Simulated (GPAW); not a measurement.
BeTe (F-43m): refractive index against wavelength

The refractive index of BeTe (F-43m) below the direct gap (3.61 eV on the mesh) is read from one computed spectrum, n = √(Re ε).

Cell: a, b, c = 3.917, 3.917, 3.917 Å (primitive vectors), 2 atoms.

Method: GPAW 26.7.0, RPBE, RPA, k-mesh 16×16×16, local fields up to 50 eV, Lorentzian half width 0.1 eV.

Launch of the response step: `OMP_NUM_THREADS=1 python df.py`. The run took 35 s, its band step included, on 1 thread of Arm Neoverse V2 (shared host).

```tsv
wavelength (nm)	photon energy E (eV)	n
1550	0.800	2.6514
1310	0.946	2.6613
1064	1.165	2.6796
850	1.459	2.7113
700	1.771	2.7558
633	1.959	2.7887
532	2.331	?
```

In the single-oscillator model n² − 1 = E₀E_d/(E₀² − E²), so 1/(n² − 1) = E₀/E_d − E²/(E₀E_d) is linear in E².

Working, on the rows shown:

| x = E² (eV²) | y = 1/(n² − 1) |
| --- | --- |
| 0.639837 | 0.16584 |
| 0.895757 | 0.164406 |
| 1.35784 | 0.161806 |
| 2.12762 | 0.157452 |
| 3.13716 | 0.151643 |
| 3.83641 | 0.147561 |

Means: x̄ = 1.9991, ȳ = 0.15812. Σ(x − x̄)(y − ȳ) = -0.04665, Σ(x − x̄)² = 8.164. Slope = -0.04665 / 8.164 = -0.005714; intercept = ȳ − slope · x̄ = 0.16954. Turned back into n, the line misses the rows shown by at most 0.00051.

Q: Fill in the last column of the withheld row.

A: At x = 5.4314 the line gives y = 0.13851, that is 2.8670. The run gave 2.8712, so the extrapolation is off by 0.0042, 1.9 % of the range in the table.

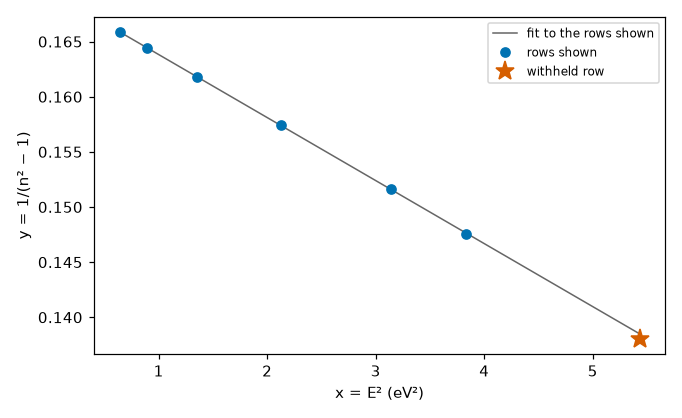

Refitted with all rows, the slope is -0.005788 and the intercept 0.16966. These give E₀ = √(intercept/−slope) = 5.41 eV and E_d = E₀/intercept = 31.9 eV; E₀ is 1.5 times the direct gap. The electronic limit at long wavelengths, without lattice vibrations, is n = √(1 + 1/intercept) = 2.626. The cell comes from an older database entry, whose edges can be off by a per cent or so. Excitons are left out; RPBE gaps are as a rule too small. The values come from a sum over the points of one k-mesh and carry its error, which grows as the direct gap shrinks. Spin-orbit coupling is left out.

[Logs are printed without paths, hosts, clocks, repeated set-up lines and the standing remarks that a program may print on its own settings, such as how far it seeks lower states.]
